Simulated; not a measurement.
**Sr8Ti7ZnO20: single-point calculation (part 1 of 2)**

The run: single-point calculation of Sr8Ti7ZnO20 (defect cell, 36 atoms in the cell). Method and program: DFT PBE, scalar-relativistic, plane waves, PAW, spin-polarised.

The structure derives from a Materials Project entry. Figures and captions count atoms from 1; the log counts them from 0 in places.

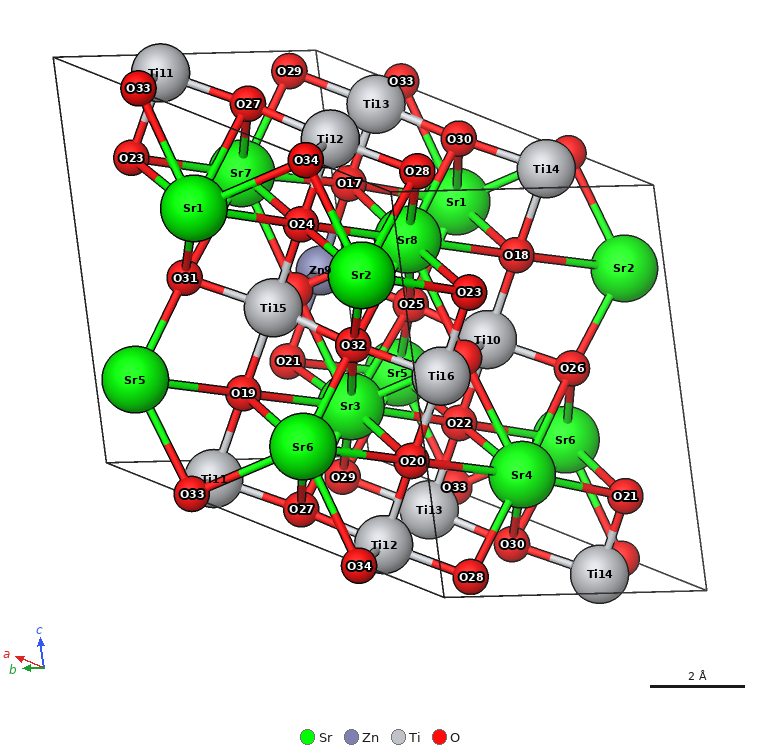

The structure as given in the input (ball-and-stick view of the cell of the calculation, seen at an oblique angle; atoms are numbered from 1 in the order of the input). An atom can appear more than once, as a periodic image.

Key numbers

| quantity | value |
| --- | --- |
| outcome | converged |
| electrons treated | 296 |
| free energy | −60570.6978 eV |
| Fermi energy | 11.444 eV |
| gap on the k-point mesh | none (metallic) |
| net moment of the cell | 0.01 μB |
| integrated absolute moment | 1.84 μB |
| largest force (length of the vector) | 0.019 eV/Å |
| hardware | 4 threads of Intel Xeon (Granite Rapids), 32 GiB of memory available, shared host |
| wall time | 55 s (CPU time 3.3 min) |
| peak memory | 2.6 GiB |

Notes on the run: the state was not tested for a lower one. The k-point mesh is coarse for a cell of this size, so the results may not be converged.

Input
```yaml
crystal:
  lattice:
    - [0.0, 0.0, -7.880074]
    - [7.81546, 0.0, -3.940037]
    - [0.0, -7.950674, -3.940037]
  atoms:
    - { symbol: Sr, position: [0.6211904349, 0.0013832363, 0.7530643995] }
    - { symbol: Sr, position: [0.1244170077, 0.0013170796, 0.7530644798] }
    - { symbol: Sr, position: [0.6304270134, 0.493188421, 0.2532651104] }
    - { symbol: Sr, position: [0.1231491712, 0.4931881137, 0.2532255436] }
    - { symbol: Sr, position: [0.8744295198, 0.0015048676, 0.2468059511] }
    - { symbol: Sr, position: [0.377316751, 0.0014369703, 0.2468018318] }
    - { symbol: Sr, position: [0.8764127328, 0.4935800458, 0.7460252282] }
    - { symbol: Sr, position: [0.384016184, 0.4935699977, 0.7459879129] }
    - { symbol: Zn, position: [0.8842585759, 0.231913798, 0.4996449231], spin: -0.02 }
    - { symbol: Ti, position: [0.3734801861, 0.2537389033, 0.4992601355], spin: 0.07 }
    - { symbol: Ti, position: [0.873336451, 0.7542929337, -0.0009303423] }
    - { symbol: Ti, position: [0.3759306488, 0.7468469785, 0.0013213289], spin: -0.05 }
    - { symbol: Ti, position: [0.6251054456, 0.2538635173, -0.0040312118], spin: -0.05 }
    - { symbol: Ti, position: [0.1252567366, 0.2466827492, 0.0028369967], spin: -0.01 }
    - { symbol: Ti, position: [0.6314822005, 0.7369568159, 0.500150724], spin: 0.05 }
    - { symbol: Ti, position: [0.125900466, 0.7482885534, 0.4998455282], spin: -0.08 }
    - { symbol: O, position: [0.7393236769, 0.2586977021, 0.762702091], spin: -0.01 }
    - { symbol: O, position: [0.2494786433, 0.2523440949, 0.7486728376] }
    - { symbol: O, position: [0.750351515, 0.7491440456, 0.2502356191] }
    - { symbol: O, position: [0.246792955, 0.7559389985, 0.2504740918] }
    - { symbol: O, position: [0.0014275954, 0.2603277451, 0.2368570382], spin: -0.01 }
    - { symbol: O, position: [0.4983239562, 0.2514074685, 0.251925172] }
    - { symbol: O, position: [-0.0030763539, 0.7571652952, 0.7489934842] }
    - { symbol: O, position: [0.4998832361, 0.7505212135, 0.7497884169] }
    - { symbol: O, position: [0.6319475779, 0.2134752549, 0.5000580708], spin: -0.01 }
    - { symbol: O, position: [0.1547128511, 0.2131376388, 0.5000535609], spin: -0.01 }
    - { symbol: O, position: [0.6407731605, 0.7203999208, -0.0001210678] }
    - { symbol: O, position: [0.1389975237, 0.7203943315, -0.0001610126] }
    - { symbol: O, position: [0.8615953168, 0.2786603121, -0.0004364449] }
    - { symbol: O, position: [0.3602156863, 0.2786571578, -0.0004814701] }
    - { symbol: O, position: [0.8579249488, 0.7834815214, 0.4999045629] }
    - { symbol: O, position: [0.358885379, 0.7832258169, 0.4999024576] }
    - { symbol: O, position: [0.7464101323, -0.0001966852, 0.0073876635], spin: 0.01 }
    - { symbol: O, position: [0.2528109681, 6.12228e-05, -0.005664121], spin: 0.01 }
    - { symbol: O, position: [0.7473512446, 0.5049114324, 0.5008048048], spin: 0.01 }
    - { symbol: O, position: [0.2478367721, 0.5038653547, 0.500160164] }
magnetization:
  spin_polarized: true
basis:
  ecutwfc: 420
  fft_grid_basis: typed
kpoints:
  mp_grid: { grid: [2, 2, 2] }
hamiltonian:
  xc: pbe
  pseudopotentials: { kind: paw }
scf:
  occupations: { method: gaussian, width: 0.05 }
  n_extra_bands: 14
output:
  forces: true
  stress: false
  eigenvalues: true
  bader: false
  write_density: false
  volumetric_format: npy
  populations: true
  band_densities:
    - { e_range: [-0.25, 0.25] }
    - { e_range: [-1.2, 0.0] }
    - { e_range: [0.0, 1.2] }
  dos:
    e_range: [-30, 8]
    de: 0.02
    method: { smearing: { sigma: 0.03, scheme: gaussian } }
    projected: { site_lists: { O: [O], Sr: [Sr], Ti: [Ti], Zn: [Zn] } }
checkpoint:
  read: start.run
  write: ck
  compress: false
  write_wavefunctions: false
  write_every: 100000
```

Launch command:
```bash
dft run input.yaml --threads 4 --pin off --max-ram 10240MiB --backend cpu --events-out ev --progress --plain --runs-dir out
```

What the program printed
```
Warning: the band count 162 (scf.n_extra_bands) hosts the net moment |M| = 0.1000 μB (N_el = 296) but caps the reachable moment at 2·n_bands − N_el = 28.0000 μB, below the 185 bands that the automatic rule leaves for it — a moment growing past the seed, or the majority channel's smearing tail, pins there with fewer empty majority states than that count leaves; raise or omit scf.n_extra_bands unless the cap is intended
Warning: checkpoint.read: spin seed differs: saved 1130f59e57dc…, current 60da7d494fdc…; the loaded state replaces the seed-built initial guess (but the starting_ns of a DFT+U solve that opens without the state's occupation matrices), so the run may converge into the producing seed's basin, or, where the symmetry group that follows from this deck's starting moments and starting_ns does not hold the saved magnetisation, lose that magnetisation at its first build. Where atoms have moved since the state was saved, this difference can also decide whether moments are moved with them. A self-consistent run of this deck without the state starts from its starting moments and, under a DFT+U term, its starting_ns
scf.n_extra_bands = 14 over 148 filled bands (N_el = 296.0): the run solves 162 bands
Engine: dft, x86_64-unknown-linux-gnu
Pseudopotentials: kind: paw
Pseudopotential: Sr, paw, valence charge 10, recommended cutoff 420 eV (normal), Sr.paw
Pseudopotential: Zn, paw, valence charge 12, recommended cutoff 420 eV (normal), Zn.paw
Pseudopotential: Ti, paw, valence charge 12, recommended cutoff 420 eV (normal), Ti.paw
Pseudopotential: O, paw, valence charge 6, recommended cutoff 420 eV (normal), O.paw
Functional definition: PBE
  parameter kappa = 0.804
  parameter beta = 0.06672455060314922
  exchange = pbe_x(kappa = kappa, mu = beta*pi^2/3)
  correlation = pbe_c(beta = beta)
Crystal: 36 atoms, lattice volume = 489.653 Å³
Basis set: ecut = 420 eV, 9581 PW (Γ), exchange–correlation on 108×120×120 points (8 copies of the dense FFT grid, shifted against one another)
Bands: 162, of which v1, the nominal top of the filled ones, is band 148 counted from 1 (147 counted from 0)
Symmetry: 1 space group operations
Space group: P1 (ITA 1), of the structure as read, at distance tolerance 7.9e-5 Å
Magnetic group: BNS 1.1 (UNI 1), of the structure as read, at distance tolerance 7.9e-5 Å
k-points: 8
Non-local potential: Sr, projectors of the file, l = 0: 3, l = 1: 2, l = 2: 2
Non-local potential: Zn, projectors of the file, l = 0: 2, l = 1: 2, l = 2: 3, l = 3: 1
Non-local potential: Ti, projectors of the file, l = 0: 3, l = 1: 2, l = 2: 3, l = 3: 1
Non-local potential: O, projectors of the file, l = 0: 2, l = 1: 2, l = 2: 1
PAW form: soft (Blöchl's): semilocal exchange-correlation on the pseudo side does not see the compensation charge
PAW one-centre angular grid: Sr, 110 points (default); XC on 64 Gauss nodes
PAW one-centre angular grid: Zn, 590 points (default); XC on 64 Gauss nodes
PAW one-centre angular grid: Ti, 590 points (default); XC on 64 Gauss nodes
PAW one-centre angular grid: O, 110 points (default); XC on 64 Gauss nodes
Initial density: read from a saved state, or passed on in memory by an earlier SCF of this step, an earlier step, the calling program or the single point that the run made first
Stability of the state it starts from, as read at its close in the collinear treatment: not read negative (Ritz values of 1 − χ₀K, real part plus size of imaginary part, from 0.34 to 0.38, by its mixing steps under no symmetry); its run was given moments
Starting moments: Σ|m| = 0.4 μB on 14 of 36 sites; this step starts from the density that it was given
Initial wavefunctions: pseudopotential atomic-orbital guess
Functional: x = pbe(κ = 0.804, μ = 0.2195149727645171), c = pbe(β = 0.06672455060314922)
iter 1 solved again at ethr=1.07e-7 eV; its pass at ethr=3.10e-3 eV (dr2=3.15e-4 eV) is discarded
SCF iter   1: F=—  HF=-60570.697353 eV  |F-HF|=—  |Δ(HF+E_count)|=         —  Δρ=5.83e-7 (↑4.06e-7 ↓5.83e-7)  dr2=6.86e-9  dr2_m=3.09e-10  M=0.014 μB ∫|m|=1.804 μB  β_m=0.30  ethr=1.07e-7  ⟨swp⟩=4.5  Hψ=21168  notcnv=0
eigensolver tolerance schedule: the retry pair's looser diagonalisation over-reported the residual by 45970.44 of it (diagonalisation noise at an unbounded share of the residual, at the tolerance the schedule requests for it); recorded, not acted on — ethr = c·dr2/N_el stays at c = 1.0e-1
preconditioner: auto → Kerker (q_TF=auto, 2.509 Å⁻¹)  [metal: Δε(μ)=0.016 eV  Ē_g=10.865 eV  σ=0.050 eV  W_gap=0.18  n_scr=146 (ndim 8)  ℏωp=25.1 eV  f_vac=0.000  D(μ)=4.88/eV (n_scr^D=16)]
spin=Collinear: Kerker preconditioning applied to the charge; magnetization (m = ρ↑ − ρ↓) channel mixes plain (no charge-response kernel on spin).
SCF iter   2: F=—  HF=-60570.697754 eV  |F-HF|=—  |Δ(HF+E_count)|=   4.01e-4  Δρ=2.68e-7 (↑2.55e-7 ↓2.68e-7)  dr2=1.89e-9  dr2_m=1.06e-10  M=0.014 μB ∫|m|=1.804 μB  β_m=0.31  ethr=2.32e-12  ⟨swp⟩=4.6  Hψ=13812  notcnv=0
SCF iter   3: F=-60570.697754 eV  HF=-60570.697754 eV  |F-HF|=6.04e-10  |Δ(HF+E_count)|=  7.28e-12  Δρ=1.95e-7 (↑1.60e-7 ↓1.95e-7)  dr2=1.10e-9  dr2_m=9.03e-11  M=0.014 μB ∫|m|=1.804 μB  ethr=1.00e-12  ⟨swp⟩=1.2  Hψ=6166  notcnv=0
SCF 1 converged in 3 iterations: F = -60570.697754 eV  dr2 = 1.10e-9
  greatest PAW one-centre occupation: 0.999 electrons in one spin orbital (limit 2), on the Ti atom at site 13 (counted from 0), in its partial waves of l = 0
NSCF: frozen V_eff on 8 k-points
SCF converged after 3 iterations
Magnetization: 0.0142 μB (148.0071 up, 147.9929 down)
Absolute magnetization: 1.8377 μB (∫|ρ↑−ρ↓|, with the PAW one-centre terms)
Spin contamination: 0.8487 ħ² per cell (⟨S²⟩ above its minimum at these occupations)
Per-site moments (μB) at R_I (Å): [(0.000657343245315552, 1.07565942823206), (0.0006440466286901063, 1.0751150186263907), (0.001969349072790171, 1.0820035166406206), (0.0019698849191587655, 1.0820231785046766), (0.00026407006285280416, 1.0760487165892205), (0.000251475032265242, 1.075495874046066), (0.0027735655472202604, 1.0824557664165582), (0.002774855844343573, 1.0824221045773499), (-0.022000775986418353, 0.851423331685847), (0.07200959409656581, 0.7867771211506144), (-0.0007062230587038824, 0.7919653214545698), (-0.05012967172932006, 0.8166530540228767), (-0.046541356770165604, 0.7651925550336187), (-0.008330946166130237, 0.7687641486493574), (0.04573712306880735, 0.7480891207968473), (-0.0842157565082251, 0.787991158622375), (-0.006292808147788648, 0.7651925550336187), (0.004098754994365994, 0.8179994829250691), (0.0028729651691063677, 0.8205759983139056), (0.0006364494549293765, 0.8176601646238686), (-0.006623350131189209, 0.7687641486493574), (0.0010370721486897847, 0.8112076837265485), (0.0004464023027467943, 0.8176198304709899), (0.00345492143807053, 0.8198920407423302), (-0.014245818460269373, 0.786799698810589), (-0.014273601053640709, 0.7867771211506144), (0.0017802442805631162, 0.8170674013651513), (0.00177837668834299, 0.817041295963301), (0.0016654733024753145, 0.8169892031172644), (0.0016630572399524647, 0.8169175260536282), (-0.0026999291694074167, 0.8216399937183354), (-0.00271439981076696, 0.8219531741160695), (0.007671943887662454, 0.7919653214545698), (0.008582395366952817, 0.7955662203226807), (0.0106789505837374, 0.7480891207968473), (0.0009144108399100125, 0.787991158622375)]
Free energy (F): -60570.697754 eV
Harris-Foulkes:  -60570.697754 eV  (|F-HF|=6.04e-10)
Internal energy: -60570.691659 eV  (E = F + TS)
E sigma→0 (E₀):  -60570.694706 eV
Entropy (-TS):   -0.006095 eV (-0.169 meV/atom)
Fermi energy:    11.444199 eV
--- Per-component energies (eV) ---
  E_band       = -1718.834427
  E_kinetic    = 7514.198294
  E_local      = -19976.435279  (includes V_loc(G=0)·N_el)
  E_nonlocal   = 3222.838953
  E_hartree    = 7123.748902
  E_xc         = -3701.236167
  E_vxc        = -4111.192045  (∫ρ·V_xc dr)
  E_paw        = -33868.522933  (= ΣΔE_a)
  E_vpaw       = -2615.791425  (= ΣTr[D̂ρ^β])
  E_aug_tail   = 0.049367  (compensation charges beyond the density's cutoff)
  E_ewald      = -20885.332796
  E_smearing   = -0.006095  (= −TS)
  E_closure    = -0.000000  (closes the sum)
  Σ components = -60570.697754   (vs F -60570.697754, Δ=0.00e0)
```
